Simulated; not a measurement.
**GeP (F-43m): phonons and vibrational spectra**

How does GeP (F-43m) vibrate, and is this structure a minimum?

Method: DFT PBEsol, scalar-relativistic, plane waves, PAW; PAW set soft_1.

**1. Starting point**

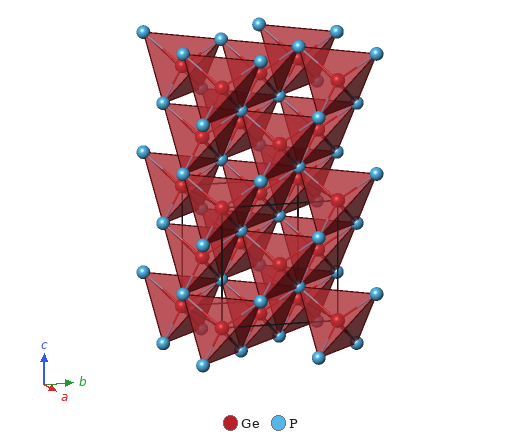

Start, viewed slightly off an axis; germanium red, phosphorus blue. 1×1×2 cells are drawn. This picture shows the conventional cell, with its axes. Some periodic images of atoms are drawn too.

**2. Bringing the structure to rest**

The cell and atoms are relaxed, since residual forces and stress would shift the frequencies.

The input, input.yaml:

```yaml
crystal:
  lattice:
    - [0.0, 2.862687, 2.862687]
    - [2.862687, 0.0, 2.862687]
    - [2.862687, 2.862687, 0.0]
  atoms:
    - { symbol: Ge, position: [0.0, 0.0, 0.0] }
    - { symbol: P, position: [0.75, 0.75, 0.75] }
kpoints:
  mp_grid: { grid: [12, 12, 12] }
hamiltonian:
  xc: pbesol
  pseudopotentials: { kind: paw, paw: { folder: soft_1 }, xc_functional: pbe }
scf:
  occupations: { method: gaussian, width: 0.1 }
output:
  forces: true
  stress: true
  eigenvalues: true
  write_density: true
  write_potential: true
  elf: true
  volumetric_format: npy
relax:
  adjacent_minimum: "off"
  f_tol: 0.005
  max_steps: 80
  cell: { stress_tol: 0.05 }
```

Started as:

```bash
dft run input.yaml --threads 4 --pin off --max-ram 10240MiB --backend cpu --events-out ev --progress --plain --runs-dir out
```

Numbers of over 12 decimals in the logs are rounded to 6 here.

What it wrote:

```text
Engine: dft, aarch64-unknown-linux-gnu
Pseudopotentials: kind: paw
Pseudopotential: Ge, paw, valence charge 14, recommended cutoff 420 eV (normal), soft_1/Ge.paw
Pseudopotential: P, paw, valence charge 5, recommended cutoff 420 eV (normal), soft_1/P.paw
Functional definition: PBEsol
  exchange = pbesol_x
  correlation = pbesol_c
Crystal: 2 atoms, lattice volume = 46.919 Å³
Basis set: ecut = 420 eV, 941 PW (Γ), exchange–correlation on 60×60×60 points (8 copies of the dense FFT grid, shifted against one another)
Bands: 14, of which v1, the nominal top of the filled ones, is band 10 counted from 1 (9 counted from 0)
Symmetry: 24 space group operations
Space group: F-43m (ITA 216), of the structure as read, at distance tolerance 3.6e-5 Å
k-points: 72 of 1728 (time reversal used)
Non-local potential: Ge, projectors of the file, l = 0: 2, l = 1: 2, l = 2: 3, l = 3: 1
Non-local potential: P, projectors of the file, l = 0: 2, l = 1: 2, l = 2: 1
PAW form: soft (Blöchl's): semilocal exchange-correlation on the pseudo side does not see the compensation charge
PAW frozen core: Ge, regenerated for the run's functional, and the local potential with it (the file was generated under x = pbe(κ = 0.804, μ = 0.219515), c = pbe(β = 0.066725))
PAW frozen core: P, regenerated for the run's functional, and the local potential with it (the file was generated under x = pbe(κ = 0.804, μ = 0.219515), c = pbe(β = 0.066725))
PAW one-centre angular grid: Ge, 590 points (default); XC on 64 Gauss nodes
PAW one-centre angular grid: P, 110 points (default); XC on 64 Gauss nodes
Initial density: superposition of atomic densities (chi_scale 0.1, normalization cell, long waves kept (reshape's long-wave potential 0.00 eV rms))
Initial wavefunctions: pseudopotential atomic-orbital guess
Functional: x = pbesol(κ = 0.804, μ = 0.123457), c = pbesol(β = 0.046)
SCF iter   1: F=—  HF=-4993.070640 eV  |F-HF|=—  |Δ(HF+E_count)|=         —  Δρ=2.75e-2  dr2=3.56e-1  ethr=3.10e-3  ⟨swp⟩=6.1  Hψ=6662  notcnv=0
preconditioner: auto → Kerker (q_TF=auto, 2.347 Å⁻¹)  [metal: Δε(μ)=0.005 eV  Ē_g=9.974 eV  σ=0.100 eV  W_gap=0.03  n_scr=14 (ndim 8)  ℏωp=16.3 eV  f_vac=0.000  D(μ)=1.52/eV (n_scr^D=14)]
SCF iter   2: F=—  HF=-4993.013400 eV  |F-HF|=—  |Δ(HF+E_count)|=   5.72e-2  Δρ=1.71e-2  dr2=1.40e-1  ethr=1.87e-3  ⟨swp⟩=1.4  Hψ=1628  notcnv=0  defer=3
SCF iter   3: F=—  HF=-4992.978126 eV  |F-HF|=—  |Δ(HF+E_count)|=   3.53e-2  Δρ=2.50e-3  dr2=5.54e-3  ethr=7.35e-4  ⟨swp⟩=2.4  Hψ=1449  notcnv=0  defer=9
SCF iter   4: F=—  HF=-4992.977700 eV  |F-HF|=—  |Δ(HF+E_count)|=   4.27e-4  Δρ=1.50e-3  dr2=1.65e-3  ethr=2.92e-5  ⟨swp⟩=2.0  Hψ=1537  notcnv=0  defer=9
SCF iter   5: F=—  HF=-4992.977678 eV  |F-HF|=—  |Δ(HF+E_count)|=   2.23e-5  Δρ=7.59e-4  dr2=3.41e-4  ethr=8.68e-6  ⟨swp⟩=2.0  Hψ=1653  notcnv=0  defer=9
SCF iter   6: F=—  HF=-4992.977882 eV  |F-HF|=—  |Δ(HF+E_count)|=   2.04e-4  Δρ=9.70e-5  dr2=3.63e-6  ethr=1.79e-6  ⟨swp⟩=2.4  Hψ=1514  notcnv=0  defer=9
SCF iter   7: F=—  HF=-4992.977894 eV  |F-HF|=—  |Δ(HF+E_count)|=   1.16e-5  Δρ=1.96e-5  dr2=2.42e-7  ethr=1.91e-8  ⟨swp⟩=2.2  Hψ=1391  notcnv=0  defer=9
SCF iter   8: F=-4992.977894 eV  HF=-4992.977894 eV  |F-HF|=2.02e-8  |Δ(HF+E_count)|=   3.34e-7  Δρ=6.18e-6  dr2=3.50e-8  ethr=5.26e-10  ⟨swp⟩=12.2  Hψ=7483  notcnv=0
SCF 1 converged in 8 iterations: F = -4992.977894 eV  dr2 = 3.50e-8
  greatest PAW one-centre occupation: 0.998 electrons in one spin orbital (limit 2), on the Ge atom at site 0 (counted from 0), in its partial waves of l = 2
relax step   1: F+E_penalty+E_count = -4992.97789388 eV  Δ(F+E_penalty+E_count) = +0.000e0 eV  max|allowed force component| = 4.256e-16 eV/Å  Δτ_max = 0.0000 Å  P = -2.486 GPa  Ω = 46.919 Å³  (8 SCF iters, dr2 threshold 1.00e-7 eV, accepted)
Crystal: 2 atoms, lattice volume = 45.387 Å³
Basis set: ecut = 420 eV, 893 PW (Γ), exchange–correlation on 60×60×60 points (8 copies of the dense FFT grid, shifted against one another)
Initial density: handed on by an earlier stage of this run
Initial wavefunctions: those handed on with the density
iter 1 solved again at ethr=1.95e-6 eV; its pass at ethr=3.10e-3 eV (dr2=3.70e-4 eV) is discarded
SCF iter   1: F=—  HF=-4992.995720 eV  |F-HF|=—  |Δ(HF+E_count)|=         —  Δρ=1.27e-3  dr2=4.35e-4  ethr=1.95e-6  ⟨swp⟩=3.0  Hψ=7470  notcnv=0
preconditioner: auto → Kerker (q_TF=auto, 2.360 Å⁻¹)  [metal: Δε(μ)=0.015 eV  Ē_g=10.064 eV  σ=0.100 eV  W_gap=0.08  n_scr=14 (ndim 8)  ℏωp=16.5 eV  f_vac=0.000  D(μ)=2.21/eV (n_scr^D=14)]
SCF iter   2: F=—  HF=-4992.995696 eV  |F-HF|=—  |Δ(HF+E_count)|=   2.36e-5  Δρ=7.75e-4  dr2=1.83e-4  ethr=1.95e-6  ⟨swp⟩=1.0  Hψ=1008  notcnv=0
SCF iter   3: F=—  HF=-4992.995663 eV  |F-HF|=—  |Δ(HF+E_count)|=   3.31e-5  Δρ=7.89e-5  dr2=5.48e-6  ethr=9.65e-7  ⟨swp⟩=1.0  Hψ=1008  notcnv=0
SCF iter   4: F=—  HF=-4992.995665 eV  |F-HF|=—  |Δ(HF+E_count)|=   1.90e-6  Δρ=4.62e-5  dr2=1.11e-6  ethr=2.88e-8  ⟨swp⟩=2.0  Hψ=1710  notcnv=0
SCF iter   5: F=-4992.995665 eV  HF=-4992.995665 eV  |F-HF|=9.58e-8  |Δ(HF+E_count)|=   3.11e-7  Δρ=1.72e-5  dr2=1.89e-7  ethr=1.05e-9  ⟨swp⟩=8.9  Hψ=7506  notcnv=0
SCF 2 converged in 5 iterations: F = -4992.995665 eV  dr2 = 1.89e-7
relax step   2: F+E_penalty+E_count = -4992.99566500 eV  Δ(F+E_penalty+E_count) = -1.777e-2 eV  max|allowed force component| = 3.701e-16 eV/Å  Δτ_max = 0.0000 Å  P = -1.189 GPa  Ω = 45.387 Å³  energy of the carried Pulay correction = +1.777e-4 eV  (5 SCF iters, dr2 threshold 2.00e-7 eV, accepted)
Crystal: 2 atoms, lattice volume = 44.068 Å³
Basis set: ecut = 420 eV, 869 PW (Γ), exchange–correlation on 60×60×60 points (8 copies of the dense FFT grid, shifted against one another)
iter 1 solved again at ethr=1.60e-6 eV; its pass at ethr=3.10e-3 eV (dr2=3.04e-4 eV) is discarded
SCF iter   1: F=—  HF=-4993.000823 eV  |F-HF|=—  |Δ(HF+E_count)|=         —  Δρ=1.24e-3  dr2=3.60e-4  ethr=1.60e-6  ⟨swp⟩=3.1  Hψ=7497  notcnv=0
preconditioner: auto → Kerker (q_TF=auto, 2.371 Å⁻¹)  [metal: Δε(μ)=0.012 eV  Ē_g=10.225 eV  σ=0.100 eV  W_gap=0.07  n_scr=14 (ndim 8)  ℏωp=16.8 eV  f_vac=0.000  D(μ)=2.24/eV (n_scr^D=14)]
SCF iter   2: F=—  HF=-4993.000809 eV  |F-HF|=—  |Δ(HF+E_count)|=   1.35e-5  Δρ=7.53e-4  dr2=1.48e-4  ethr=1.60e-6  ⟨swp⟩=1.0  Hψ=1008  notcnv=0
SCF iter   3: F=—  HF=-4993.000788 eV  |F-HF|=—  |Δ(HF+E_count)|=   2.09e-5  Δρ=7.00e-5  dr2=4.18e-6  ethr=7.79e-7  ⟨swp⟩=1.0  Hψ=1008  notcnv=0
SCF iter   4: F=—  HF=-4993.000790 eV  |F-HF|=—  |Δ(HF+E_count)|=   1.59e-6  Δρ=4.16e-5  dr2=8.52e-7  ethr=2.20e-8  ⟨swp⟩=2.0  Hψ=1709  notcnv=0
SCF iter   5: F=-4993.000790 eV  HF=-4993.000789 eV  |F-HF|=8.66e-8  |Δ(HF+E_count)|=   4.09e-7  Δρ=1.71e-5  dr2=1.80e-7  ethr=1.05e-9  ⟨swp⟩=10.9  Hψ=8878  notcnv=0
SCF 3 converged in 5 iterations: F = -4993.000790 eV  dr2 = 1.80e-7
relax step   3: F+E_penalty+E_count = -4993.00078953 eV  Δ(F+E_penalty+E_count) = -5.125e-3 eV  max|allowed force component| = 4.163e-16 eV/Å  Δτ_max = 0.0000 Å  P = +0.013 GPa  Ω = 44.068 Å³  energy of the carried Pulay correction = +3.354e-4 eV  (5 SCF iters, dr2 threshold 2.00e-7 eV, accepted)
Basis set: ecut = 420 eV, 869 PW (Γ), exchange–correlation on 54×54×54 points (8 copies of the dense FFT grid, shifted against one another)
Initial wavefunctions: pseudopotential atomic-orbital guess (no wavefunctions were taken with the density)
iter 1 solved again at ethr=2.24e-7 eV; its pass at ethr=3.10e-3 eV (dr2=4.26e-5 eV) is discarded
SCF iter   1: F=—  HF=-4993.000457 eV  |F-HF|=—  |Δ(HF+E_count)|=         —  Δρ=3.47e-5  dr2=2.48e-7  ethr=2.24e-7  ⟨swp⟩=3.5  Hψ=9502  notcnv=0
preconditioner: auto → Kerker (q_TF=auto, 2.371 Å⁻¹)  [metal: Δε(μ)=0.011 eV  Ē_g=10.223 eV  σ=0.100 eV  W_gap=0.06  n_scr=14 (ndim 8)  ℏωp=16.8 eV  f_vac=0.000  D(μ)=2.24/eV (n_scr^D=14)]
SCF iter   2: F=—  HF=-4993.000461 eV  |F-HF|=—  |Δ(HF+E_count)|=   3.94e-6  Δρ=2.57e-5  dr2=1.83e-7  ethr=1.30e-9  ⟨swp⟩=2.2  Hψ=1727  notcnv=0
SCF iter   3: F=—  HF=-4993.000461 eV  |F-HF|=—  |Δ(HF+E_count)|=   6.29e-8  Δρ=1.16e-5  dr2=5.76e-8  ethr=9.65e-10  ⟨swp⟩=1.1  Hψ=1035  notcnv=0
SCF iter   4: F=—  HF=-4993.000461 eV  |F-HF|=—  |Δ(HF+E_count)|=   2.05e-8  Δρ=3.24e-6  dr2=8.29e-9  ethr=3.03e-10  ⟨swp⟩=2.5  Hψ=1713  notcnv=0
SCF iter   5: F=—  HF=-4993.000461 eV  |F-HF|=—  |Δ(HF+E_count)|=   4.06e-9  Δρ=9.63e-7  dr2=4.47e-10  ethr=4.36e-11  ⟨swp⟩=2.0  Hψ=1682  notcnv=0
SCF iter   6: F=-4993.000461 eV  HF=-4993.000461 eV  |F-HF|=0.00e0  |Δ(HF+E_count)|=  3.27e-11  Δρ=2.17e-7  dr2=1.73e-11  ethr=1.00e-12  ⟨swp⟩=6.2  Hψ=6051  notcnv=0
SCF 4 converged in 6 iterations: F = -4993.000461 eV  dr2 = 1.73e-11
relax step   4: F+E_penalty+E_count = -4993.00046135 eV  Δ(F+E_penalty+E_count) = +3.282e-4 eV  max|allowed force component| = 3.978e-16 eV/Å  Δτ_max = 0.0000 Å  P = +0.013 GPa  Ω = 44.068 Å³  stress off target by 1.26e-2 GPa  SCF on the basis re-selected at this cell (its energy is not comparable with the rows above)  (6 SCF iters)
basis re-selected at this cell: Δ(F+E_penalty+E_count) = +3.282e-4 eV, ΔP = -0.000 GPa vs the last step (what re-selecting the basis moved, of the pressure what is left beyond the Pulay correction that the steps carried, after the strain that the cell walked since its last selection, with what the two solves' SCF thresholds leave and, on support functions, any second-order correction that the steps lacked; it is no measure of the basis error at this ecutwfc). The dense FFT grid was sized anew with the basis: this SCF ran on 27×27×27 points, the steps before it on 30×30×30, so part of this shift can come from that change (see relax.cell in the input reference). [rest of the remark cut]
SCF converged after 6 iterations
Free energy (F): -4993.000461 eV
Harris-Foulkes:  -4993.000461 eV  (|F-HF|=0.00e0)
Internal energy: -4992.989274 eV  (E = F + TS)
E sigma→0 (E₀):  -4992.994868 eV
Entropy (-TS):   -0.011187 eV (-5.594 meV/atom)
Fermi energy:    7.829307 eV
--- Per-component energies (eV) ---
  E_band       = -163.382412
  E_kinetic    = 159.656500
  E_local      = -2452.806120  (includes V_loc(G=0)·N_el)
  E_nonlocal   = 250.586323
  E_hartree    = 1150.019876
  E_xc         = -142.660548
  E_vxc        = -125.337645  (∫ρ·V_xc dr)
  E_paw        = -2513.474577  (= ΣΔE_a)
  E_vpaw       = -295.521273  (= ΣTr[D̂ρ^β])
  E_aug_tail   = 0.000018  (compensation charges beyond the density's cutoff)
  E_ewald      = -1445.274779
  E_core_change = 0.964034  (= ΣΔE_core)
  E_smearing   = -0.011187  (= −TS)
  E_closure    = -0.000000  (closes the sum)
  Σ components = -4993.000461   (vs F -4993.000461, Δ=0.00e0)
--- Forces (eV/Å), atoms counted from 1 ---
  atom   1  Ge     0.00000000    -0.00000000    -0.00000000
  atom   2  P     -0.00000000     0.00000000     0.00000000
  max |Σ_I F_I| component: 2.41e-16 eV/Å
--- Stress (GPa, compression-positive) ---
        0.012590      -0.000000      -0.000000
       -0.000000       0.012590      -0.000000
       -0.000000       0.000000       0.012590
  P = ⅓ Tr σ = 0.0126 GPa (0.126 kbar)
--- Band table (eV; the first three rows and the last of 72) ---
  k-point 0: bands = [... 6 lower, 5.5302, 5.6725, 5.6725, 5.6725, 8.9427, 8.9427, 8.9427, 13.4993]
  k-point 1: bands = [... 6 lower, 4.2275, 5.5624, 5.5624, 6.6070, 9.1082, 9.1082, 9.1426, 13.8960]
  k-point 2: bands = [... 6 lower, 2.7832, 5.3067, 5.3067, 6.8767, 9.4866, 9.4866, 9.9645, 14.6412]
  k-point 71: bands = [... 6 lower, -1.8610, 2.5043, 2.5777, 9.7308, 10.4876, 10.8252, 11.4551, 16.1010]
--- Relaxed structure (3 steps of the walk, 3 accepted, 1 SCFs on fresh bases) ---
  F+E_penalty+E_count = -4993.00046135 eV   max|allowed force component| = 3.978e-16 eV/Å   (the final SCF, on the basis selected at the relaxed cell)
  cell:  # Å, volume = 44.0677 Å³
    - [0, 2.803475, 2.803475]
    - [2.803475, 0, 2.803475]
    - [2.803475, 2.803475, 0]
  atoms:
    - { symbol: Ge, position: [0, 0, 0] }
    - { symbol: P, position: [0.750000, 0.750000, 0.750000] }
```

Run time: 5.3 s. Hardware: 4 threads of Arm Neoverse V2, shared host; peak memory 0.39 GiB.

Relaxation path:

```csv
step,energy less that of the first step (eV),largest force component (eV/Å),pressure (GPa),volume (Å³)
1,0.0000,0.0000,-2.49,46.92
2,-0.0178,0.0000,-1.19,45.39
3,-0.0229,0.0000,0.01,44.07
4*,-0.0226,0.0000,0.01,44.07
```

Relaxation steps marked * repeat the geometry before them on a plane-wave basis chosen anew for their cell, so energy and pressure can jump there.

Forces are held to the 24 operations that the run works with; a distortion that breaks them can't arise in this run.

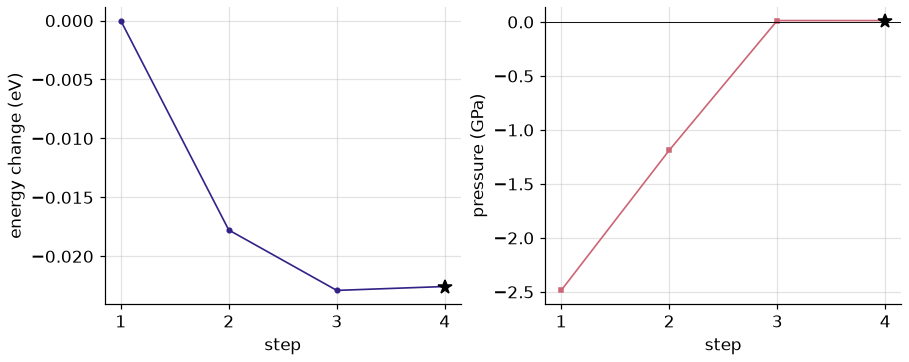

Energy and pressure along the relaxation. Stars mark steps on a basis chosen anew.

```csv
"conventional cell, symmetrised",before,after,change
a (Å),5.725,5.607,-2.1 %
b (Å),5.725,5.607,-2.1 %
c (Å),5.725,5.607,-2.1 %
volume (Å³/atom),23.46,22.03,-6.1 %
```

The relaxed structure:

```xyz
2
Lattice="0.0000 2.8035 2.8035 2.8035 0.0000 2.8035 2.8035 2.8035 0.0000" Properties=species:S:1:pos:R:3 pbc="T T T"
Ge    0.0000    0.0000    0.0000
P     4.2052    4.2052    4.2052
```

This step gave:

* pressure: 0.01259 GPa
* volume per atom: 22.03 Å³
* gap on the k-mesh: 0 eV

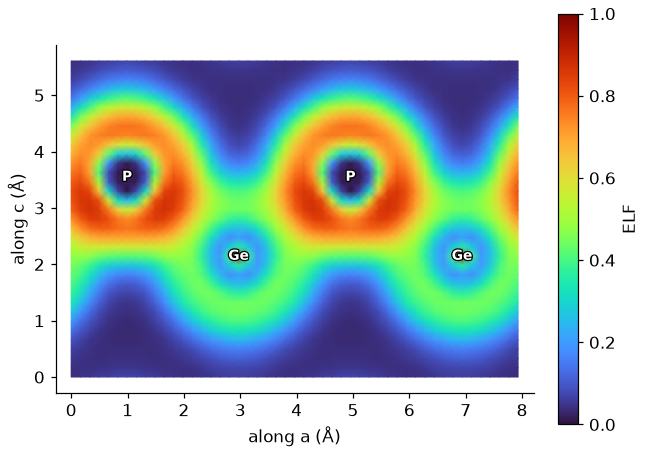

ELF in the ac plane of a cell with a along [110], b along [-110] and c along [001] of the cube at fractional y = 0.000, with atoms of Ge and P within 0.2 Å of it. It is the smooth field of the valence electrons, not physical close to the nuclei. The map starts off the cell's origin, so that atoms lie inside it.

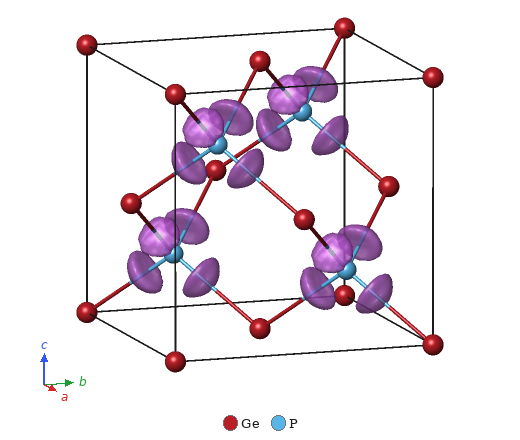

Surface of ELF = 0.81. Bonds to atoms that aren't drawn are left out.

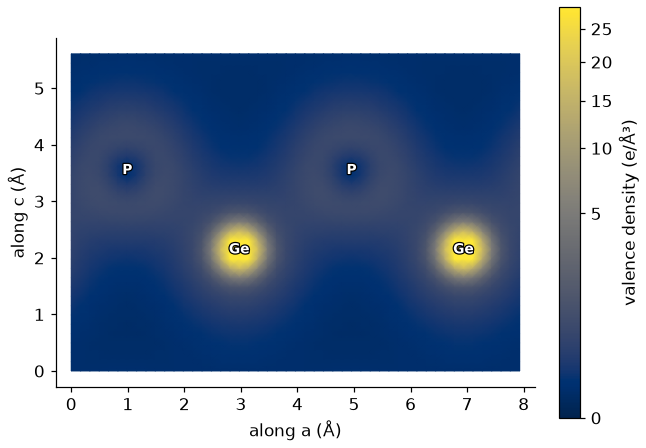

Valence density in the ac plane of a cell with a along [110], b along [-110] and c along [001] of the cube at fractional y = 0.000, with atoms of Ge and P within 0.2 Å of it. It is the smooth field of the valence electrons, not physical close to the nuclei. The map starts off the cell's origin, so that atoms lie inside it. The colour scale is stretched toward low values.

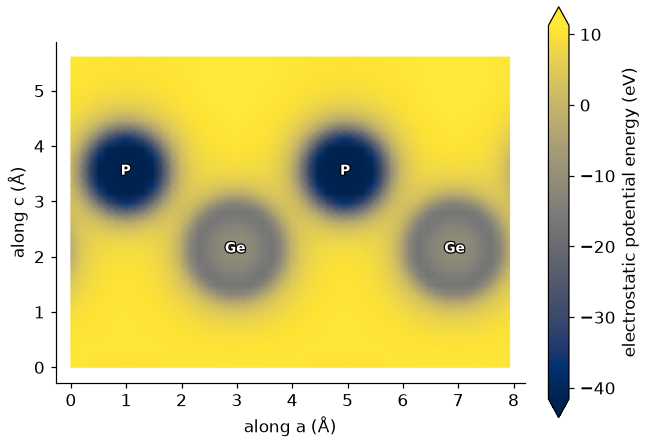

Electrostatic potential energy in the ac plane of a cell with a along [110], b along [-110] and c along [001] of the cube at fractional y = 0.000, with atoms of Ge and P within 0.2 Å of it. With pseudopotentials it is smooth inside the atoms' cores, unlike the true potential. The map starts off the cell's origin, so that atoms lie inside it.

In this step the volume went from 23.46 to 22.03 Å³/atom.

**3. Tight relaxation**

Phonons need a cell at rest on their own settings, so the relaxation is repeated with tight tolerances on forces and stress, using the mesh and the filling of the phonon run that follows.

input.yaml, the sections that differ from step 2:

```yaml
crystal:
  lattice:
    - [0.0, 2.8034753659, 2.8034753659]
    - [2.8034753659, 0.0, 2.8034753659]
    - [2.8034753659, 2.8034753659, 0.0]
  atoms:
    - { symbol: Ge, position: [0.0, 0.0, 0.0] }
    - { symbol: P, position: [0.75, 0.75, 0.75] }
scf:
  occupations: { method: methfessel_paxton, width: 0.2 }
output:
  forces: true
  stress: true
  eigenvalues: true
relax:
  adjacent_minimum: "off"
  f_tol: 0.001
  max_steps: 60
  cell: { stress_tol: 0.01 }
# kpoints, hamiltonian: as in step 2
```

What it wrote:

```text
[...]
Crystal: 2 atoms, lattice volume = 44.068 Å³
Basis set: ecut = 420 eV, 869 PW (Γ), exchange–correlation on 54×54×54 points (8 copies of the dense FFT grid, shifted against one another)
Bands: 14, of which v1, the nominal top of the filled ones, is band 10 counted from 1 (9 counted from 0)
Symmetry: 24 space group operations
[...]
k-points: 72 of 1728 (time reversal used)
[...]
k-point 71: bands = [... 6 lower, -1.8672, 2.4992, 2.5726, 9.7185, 10.4783, 10.8126, 11.4457, 16.0856]
--- Relaxed structure (3 steps of the walk, 3 accepted, 1 SCFs on fresh bases) ---
[...]
cell:  # Å, volume = 44.1057 Å³
    - [0, 2.804282, 2.804282]
    - [2.804282, 0, 2.804282]
    - [2.804282, 2.804282, 0]
  atoms:
    - { symbol: Ge, position: [0, 0, 0] }
    - { symbol: P, position: [0.750000, 0.750000, 0.750000] }
[key lines of the parts left out:]
SCF converged after 7 iterations
Free energy (F): -4992.996618 eV
Fermi energy:    7.821705 eV
P = ⅓ Tr σ = -0.0000 GPa (-0.000 kbar)
```

Run time: 4.5 s. Hardware: 4 threads; peak memory 0.38 GiB; 17 s of CPU time.

Little changed from the start: no atom moved by 0.005 Å and no cell edge by 0.1 %.

Numbers from this step:

| Property | Result |
| --- | --- |
| pressure | -3.42e-5 GPa |
| volume per atom | 22.05 Å³ |

The forces vanish by symmetry and the pressure is 0.000 GPa, within the tolerances set. The cell now holds 22.05 Å³/atom.

[end of part 1 of 2]

[Logs are printed without paths, hosts, clocks, repeated set-up lines and the standing remarks that a program may print on its own settings, such as how far it seeks lower states.]

[Hosts, paths, dates, database ids (printed as entryN), source tags and the programs' standing remarks are cut or masked in the printed files.]
